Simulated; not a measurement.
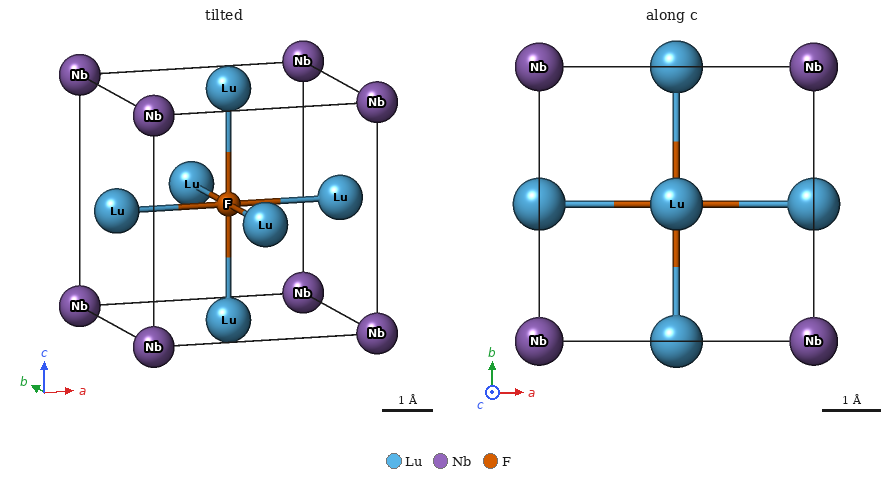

Drawn in the ball-and-stick manner and seen slightly off an axis and along the c axis. Atoms at the boundary of the conventional unit cell (the box) are drawn once for each face, edge or corner they touch. Cell: a = 4.74 Å, b = 4.74 Å, c = 4.74 Å, α = 90.00°, β = 90.00°, γ = 90.00°.

The cell started as a structure type filled with these elements by a generator (whether the compound takes this form wasn't checked). Earlier steps of the study, as a rule a relaxation of our own, may have changed the cell and positions, so they can lie some per cent off the listed ones. It was run through an electronic-structure code as a DFT input.

### What structure is drawn here?

The material is Lu$_{3}$NbF. The space group is Pm-3m (No. 221); the lattice is primitive cubic. The arrangement is known as cubic antiperovskite. One cell contains 3 Lu, 1 Nb, 1 F, 5 atoms in all. Each Lu has two F in a linear arrangement at about 2.4 Å. F is linked to six Lu in an octahedral arrangement at about 2.4 Å. The bonds build a three-dimensional framework; Nb atoms get no bond from the drawing's distance rule.

All computed values are from DFT PBE, scalar-relativistic, plane waves, PAW. Settings: a cutoff energy of 420 eV, the zone sampled with 8×8×8 points, Gaussian smearing of 0.1 eV, no spin polarisation.

### Does it come out as a metal, or with a gap?

A metal: bands cross the Fermi level.

### Predict the Bader charges.

Lu +0.84 e; Nb -1.59 e; F -0.94 e.

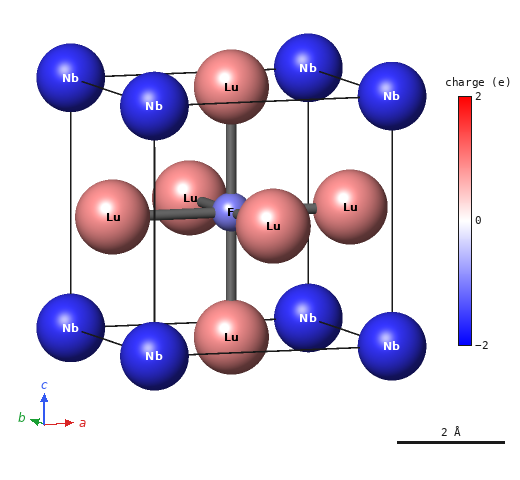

The atoms coloured by those charges. The run's cell of 5 atoms is drawn.

### Is this an equilibrium geometry for the method given?

Yes. All forces vanish to within 0.01 eV/Å. The pressure is 0.0 GPa, close to zero.

Time and hardware: the PBE single point behind this (5 atoms in its input) needed 3.1 min on one thread of Intel Xeon at 2.5 GHz (Skylake/Cascade Lake), with a peak memory of 0.61 GiB. The command was `dft run input.yaml --threads 1 --pin off --max-ram 2560MiB --backend cpu --events-out ev --progress --plain --runs-dir out`. The host was shared, so the time is rough. The program was a development build.
